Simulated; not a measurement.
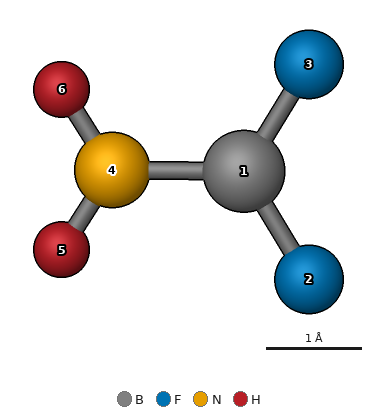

The structure (ball-and-stick view, seen on its broad side; atoms are numbered from 1 in the order of the input).

**Run report: BNH₂F₂, single-point calculation**

The run: single-point calculation of BNH₂F₂. Method and program: RKS BLYP-D4/def2-TZVPP.

The geometry comes from this level: PBE0-D4/def2-TZVP.

**Input file**
```yaml
crystal:
  periodic: [false, false, false]
  atoms:
    - {symbol: B, position_ang: [-0.830219, 0.620681, -0.385352]}
    - {symbol: F, position_ang: [-1.858112, -0.046342, -0.901312]}
    - {symbol: F, position_ang: [-0.474818, 1.757658, -0.975837]}
    - {symbol: N, position_ang: [-0.150524, 0.145691, 0.732898]}
    - {symbol: H, position_ang: [-0.403470, -0.709674, 1.192555]}
    - {symbol: H, position_ang: [0.627199, 0.634342, 1.136981]}
basis:
  gaussian: {orbitals: def2-TZVPP}
hamiltonian: {xc: {name: BLYP}, dispersion: d4}
```

Hardware: 4 threads of Arm Neoverse V1, 23 GiB of memory available, shared host.

Run as:
```bash
dft run in.yaml --threads 4 --pin off --events-out ev --progress --plain --max-ram 9574MiB
```

**The program's output**
```
Functional definition: BLYP
  name "BLYP"
  cite "Becke, Phys. Rev. A 38, 3098 (1988) doi:10.1103/PhysRevA.38.3098"
  cite "Lee, Yang & Parr, Phys. Rev. B 37, 785 (1988) doi:10.1103/PhysRevB.37.785"
  parameter beta = 0.0042
  parameter a = 0.04918
  parameter b = 0.132
  parameter c = 0.2533
  parameter d = 0.349
  exchange = b88_x(beta = beta)
  correlation = lyp_c(a = a, b = b, c = c, d = d)
754 factors; their error is unknown
mean field evaluation 1: about -7628.7495 eV, gradient 8.1e1 eV
mean field evaluation 2: about -7604.8557 eV, gradient 1.3e2 eV
mean field evaluation 4: about -7639.3356 eV, gradient 1.3e1 eV
mean field evaluation 8: about -7639.5653 eV, gradient 1.8e-1 eV
mean field evaluation 16: about -7639.5654 eV, gradient 2.4e-5 eV
mean field -7639.56536436 eV, -280.7488488567 hartree, gradient 2.4e-5 eV, S^2 0.000000; 0 other end points of the search recorded, 0 dependent functions left out
reference -7639.56564859 eV, -280.7488593020 hartree; 16, 16 occupied and 136, 136 virtual orbitals, 754 factors
Total energy: -7639.72563155 eV, -280.7547385674 hartree
```

**Summary**

| quantity | value |
| --- | --- |
| outcome | converged |
| total energy | −7639.7256 eV |
| mean-field energy | −7639.5656 eV |
| dispersion energy | −0.1600 eV |
| SCF solution under orbital rotations | stable |
| wall time | 0.7 s (CPU time 2.4 s) |
| peak memory | 0.43 GiB |
